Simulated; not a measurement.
ZrS₃: single-point calculation

System: ZrS₃ (slab, 8 atoms in the cell).
Method: DFT, PBE, dispersion d3bj, plane waves, PAW, no spin polarisation.

The structure derives from a Materials Project entry. Figures and captions count atoms from 1; the log counts them from 0 in places.

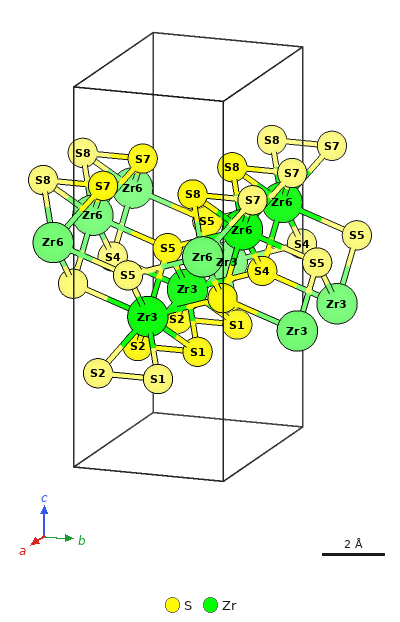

Fig. 1: The structure (ball-and-stick view of the 2 × 1 repeat of the cell, with the vacuum cut short, seen slightly off an axis; neighbours outside the cell are drawn fainter; atoms are numbered from 1 in the order of the input). An atom can appear more than once, as a periodic image. Near neighbours in the periodic cell (some may lie outside the picture): S has 1 S at 2.08 Å and 2 Zr at 2.62 Å; Zr has 8 S at 2.61 to 2.74 Å; S has 4 Zr at 2.61 to 2.74 Å.

### Summary

| quantity | value |
| --- | --- |
| outcome | converged |
| electrons treated | 60 |
| free energy | −13792.1911 eV |
| Fermi energy | −5.441 eV |
| gap on the k-point mesh | 1.28 eV |
| largest force (length of the vector) | 0.004 eV/Å |
| hardware | 2 threads of Intel Xeon (Granite Rapids), 32 GiB of memory available, shared host |
| wall time | 19 s (CPU time 38 s) |
| peak memory | 1.1 GiB |

Settings chosen away from the usual ones: crystal.symmetry set to {"detect": false}.

### Input
```yaml
crystal:
  lattice:
    - [3.6825844543, 0.0, 0.0]
    - [0.0, 5.2028471394, 0.0]
    - [0.0, 0.0, 37.8628839731]
  atoms:
    - { symbol: S, position: [0.25, 0.6286878529, 0.4232383169] }
    - { symbol: S, position: [0.25, 0.2280210037, 0.4232428808] }
    - { symbol: Zr, position: [0.75, 0.4283712385, 0.4641773253] }
    - { symbol: S, position: [0.75, 0.9283709288, 0.4870047324] }
    - { symbol: S, position: [0.25, 0.428377797, 0.5129952676] }
    - { symbol: Zr, position: [0.25, 0.9283774873, 0.5358226747] }
    - { symbol: S, position: [0.75, 0.1287277221, 0.5767571192] }
    - { symbol: S, position: [0.75, 0.7280608729, 0.5767616831] }
  periodic: [true, true, false]
  symmetry: { detect: false }
basis:
  ecutwfc: 420
kpoints:
  mp_grid: { grid: [8, 6, 1] }
hamiltonian:
  xc: pbe
  dispersion: d3bj
scf:
  occupations: { method: gaussian, width: 0.02 }
output:
  forces: true
  eigenvalues: true
  stress: true
```

Run as:
```bash
dft run input.yaml --threads 2 --pin off --max-ram 5120MiB --backend cpu --events-out ev --progress --plain --runs-dir out
```

### Log
```
Engine: dft, x86_64-unknown-linux-gnu
Pseudopotentials: kind: paw
Pseudopotential: S, paw, valence charge 6, recommended cutoff 420 eV (normal), S.paw
Pseudopotential: Zr, paw, valence charge 12, recommended cutoff 420 eV (normal), Zr.paw
Functional definition: PBE
  parameter kappa = 0.804
  parameter beta = 0.06672455060314922
  exchange = pbe_x(kappa = kappa, mu = beta*pi^2/3)
  correlation = pbe_c(beta = beta)
Crystal: 8 atoms, lattice volume = 725.450 Å³
Basis set: ecut = 420 eV, 14179 PW (Γ), exchange–correlation on 50×72×512 points (8 copies of the dense FFT grid, shifted against one another)
Bands: 38, of which v1, the nominal top of the filled ones, is band 30 counted from 1 (29 counted from 0)
Symmetry: 1 space group operations
k-points: 26 of 48 (time reversal used)
Non-local potential: S, projectors of the file, l = 0: 2, l = 1: 2, l = 2: 2
Non-local potential: Zr, projectors of the file, l = 0: 3, l = 1: 2, l = 2: 2, l = 3: 2
PAW form: soft (Blöchl's): semilocal exchange-correlation on the pseudo side does not see the compensation charge
PAW one-centre angular grid: S, 110 points (default); XC on 64 Gauss nodes
PAW one-centre angular grid: Zr, 590 points (default); XC on 64 Gauss nodes
Initial density: superposition of atomic densities (neutral atoms: chi_scale 0, normalization atom), corrected by the library's trained network
Initial wavefunctions: pseudopotential atomic-orbital guess
Functional: x = pbe(κ = 0.804, μ = 0.2195149727645171), c = pbe(β = 0.06672455060314922)
SCF iter   1: F=—  HF=-13792.195003 eV  |F-HF|=—  |Δ(HF+E_count)|=         —  Δρ=2.14e-3  dr2=8.26e-2  ethr=1.77e-3  ⟨swp⟩=11.2  Hψ=6202  notcnv=0  defer=1
preconditioner: auto → Resta (q_TF=auto, 1.801 Å⁻¹)  ε∞=2.2  [insulator: Δε(μ)=1.291 eV  Ē_g=8.343 eV  σ=0.020 eV  W_gap=1.00  n_scr=68 (ndim 8)  ℏωp=9.1 eV  f_vac=0.744  D(μ)=0.00/eV (n_scr^D=0)  ε∞_Penn≈2.2  vacuum switching on, ρ_ref=5.0e-3 e/Å³]
SCF iter   2: F=—  HF=-13792.192769 eV  |F-HF|=—  |Δ(HF+E_count)|=   2.23e-3  Δρ=1.40e-3  dr2=3.61e-2  ethr=1.38e-4  ⟨swp⟩=4.6  Hψ=2430  notcnv=0  defer=70
SCF iter   3: F=—  HF=-13792.188935 eV  |F-HF|=—  |Δ(HF+E_count)|=   3.83e-3  Δρ=7.65e-4  dr2=3.04e-3  ethr=6.01e-5  ⟨swp⟩=2.8  Hψ=1538  notcnv=0  defer=70
SCF iter   4: F=—  HF=-13792.191155 eV  |F-HF|=—  |Δ(HF+E_count)|=   2.22e-3  Δρ=1.90e-4  dr2=3.00e-4  ethr=5.07e-6  ⟨swp⟩=3.3  Hψ=2183  notcnv=0  defer=70
SCF iter   5: F=—  HF=-13792.191250 eV  |F-HF|=—  |Δ(HF+E_count)|=   9.49e-5  Δρ=6.33e-5  dr2=2.74e-5  ethr=5.00e-7  ⟨swp⟩=2.8  Hψ=1765  notcnv=0  defer=70
SCF iter   6: F=—  HF=-13792.191114 eV  |F-HF|=—  |Δ(HF+E_count)|=   1.36e-4  Δρ=2.14e-5  dr2=8.01e-6  ethr=4.57e-8  ⟨swp⟩=3.3  Hψ=2156  notcnv=0  defer=70
SCF iter   7: F=—  HF=-13792.191113 eV  |F-HF|=—  |Δ(HF+E_count)|=   6.86e-7  Δρ=7.68e-6  dr2=3.21e-6  ethr=1.34e-8  ⟨swp⟩=2.8  Hψ=1509  notcnv=0  defer=70
SCF iter   8: F=—  HF=-13792.191113 eV  |F-HF|=—  |Δ(HF+E_count)|=   1.72e-7  Δρ=4.35e-6  dr2=4.44e-7  ethr=5.34e-9  ⟨swp⟩=2.7  Hψ=1385  notcnv=0  defer=70
SCF iter   9: F=-13792.191113 eV  HF=-13792.191113 eV  |F-HF|=3.43e-8  |Δ(HF+E_count)|=   1.37e-7  Δρ=1.77e-6  dr2=2.73e-8  ethr=1.67e-10  ⟨swp⟩=15.8  Hψ=5486  notcnv=0
SCF 1 converged in 9 iterations: F = -13792.191113 eV  dr2 = 2.73e-8
  greatest PAW one-centre occupation: 0.995 electrons in one spin orbital (limit 2), on the Zr atom at site 2 (counted from 0), in its partial waves of l = 0
```

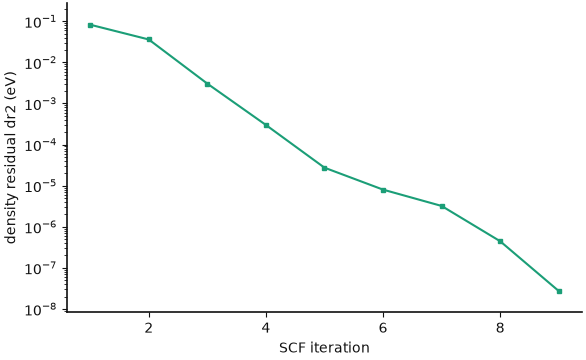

Fig. 2: Convergence of the self-consistent field: density residual dr2 against the SCF iteration. The residual falls at every step.

```
SCF converged after 9 iterations
Free energy (F): -13792.191113 eV
Harris-Foulkes:  -13792.191113 eV  (|F-HF|=3.43e-8)
Internal energy: -13792.191113 eV  (E = F + TS)
E sigma→0 (E₀):  -13792.191113 eV
Fermi energy:    -5.440937 eV
--- Per-component energies (eV) ---
  E_band       = -1103.723452
  E_kinetic    = 1307.097030
  E_local      = -122055.841079  (includes V_loc(G=0)·N_el)
  E_nonlocal   = 327.700776
  E_hartree    = 60207.331631
  E_xc         = -907.843005
  E_vxc        = -908.785253  (∫ρ·V_xc dr)
  E_paw        = -9508.361995  (= ΣΔE_a)
  E_vpaw       = -188.544474  (= ΣTr[D̂ρ^β])
  E_aug_tail   = 0.000058  (compensation charges beyond the density's cutoff)
  E_ewald      = 56840.035786
  E_disp       = -2.310315  (pairwise vdW)
  E_smearing   = -0.000000  (= −TS)
  E_closure    = -0.000000  (closes the sum)
  Σ components = -13792.191113   (vs F -13792.191113, Δ=0.00e0)
--- Forces (eV/Å), atoms counted from 1 ---
  atom   1  S     -0.00000005    -0.00088513     0.00057503
  atom   2  S      0.00000012     0.00099392     0.00042825
  atom   3  Zr    -0.00000032    -0.00002435    -0.00354716
  atom   4  S     -0.00000019     0.00001453    -0.00209768
  atom   5  S      0.00000027    -0.00001516     0.00217211
  atom   6  Zr     0.00000038     0.00002448     0.00343282
  atom   7  S      0.00000007    -0.00099052    -0.00038807
  atom   8  S     -0.00000020     0.00088964    -0.00053633
  max |Σ_I F_I| component: 3.90e-5 eV/Å
--- 2D stress c σ (N/m, compression-positive) ---
       -2.724641      -0.000000       0.000000
       -0.000000      -1.968160       0.000000
        0.000000       0.000000       0.000000
  P = ½ c Tr σ = -2.3464 N/m
--- Band table (eV; the first three rows and the last of 26) ---
  k-point 0: bands = ["-54.6771", "-54.6739", "-32.8376", "-32.7970", "-32.6882", "-32.6769", "-32.6210", "-32.5914", "-20.7535", "-20.6583", "-18.2863", "-17.2827", "-16.0040", "-16.0005", "-11.4546", "-11.2357", "-10.7631", "-10.1749", "-9.8047", "-9.4386", "-9.4198", "-8.1674", "-7.9740", "-7.0656", "-6.5775", "-6.5774", "-6.4501", "-6.3191", "-6.2566", "-6.0827", "-4.7992", "-4.3093", "-2.7423", "-2.6079", "-2.3177", "-2.1281", "-1.9193", "-1.9086"]
  k-point 1: bands = ["-54.6769", "-54.6741", "-32.8354", "-32.8004", "-32.6874", "-32.6776", "-32.6202", "-32.5947", "-20.7060", "-20.6224", "-18.2165", "-17.3605", "-16.2043", "-16.1688", "-11.0517", "-11.0510", "-10.6123", "-9.8996", "-9.8100", "-9.4149", "-9.4014", "-8.1534", "-7.9596", "-7.1726", "-6.9240", "-6.8978", "-6.4330", "-6.3560", "-6.3110", "-6.1338", "-4.6829", "-4.3088", "-3.1715", "-2.7629", "-2.5041", "-2.2232", "-2.0171", "-1.9710"]
  k-point 2: bands = ["-54.6762", "-54.6746", "-32.8292", "-32.8090", "-32.6853", "-32.6796", "-32.6172", "-32.6026", "-20.5999", "-20.5499", "-18.0376", "-17.5690", "-16.5405", "-16.4762", "-10.7999", "-10.2811", "-10.0645", "-9.8439", "-9.3668", "-9.3626", "-9.1573", "-8.1314", "-7.8831", "-7.7551", "-7.5285", "-7.3402", "-6.4454", "-6.4279", "-6.3825", "-6.1619", "-4.4869", "-4.3310", "-3.8916", "-3.5251", "-3.1808", "-2.7170", "-2.3109", "-2.1574"]
  k-point 25: bands = ["-54.6657", "-54.6657", "-32.8859", "-32.8859", "-32.7715", "-32.7715", "-32.5917", "-32.5917", "-20.2670", "-20.2669", "-17.4503", "-17.4503", "-16.5427", "-16.5426", "-10.8446", "-10.8446", "-9.6341", "-9.6341", "-9.1898", "-9.1898", "-9.1163", "-9.1162", "-8.8152", "-8.8151", "-7.9007", "-7.9007", "-7.4098", "-7.4097", "-6.9037", "-6.9036", "-4.1555", "-4.1554", "-2.7861", "-2.7860", "-2.6763", "-2.6763", "-1.8828", "-1.8828"]
```

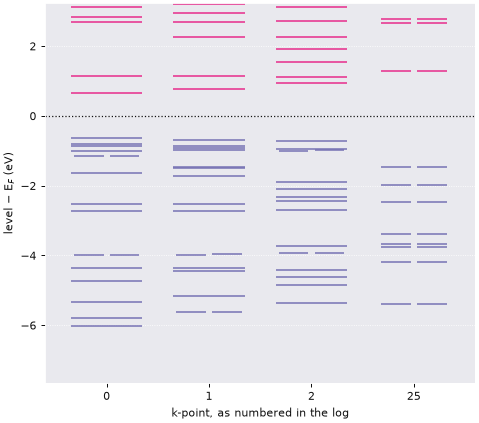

Fig. 3: Kohn–Sham levels near the Fermi level (dotted) at the few k-points that the log prints; levels within 0.02 eV of each other stand side by side. Among these points the highest filled and lowest empty levels are 1.28 eV apart, which is the gap on the mesh.
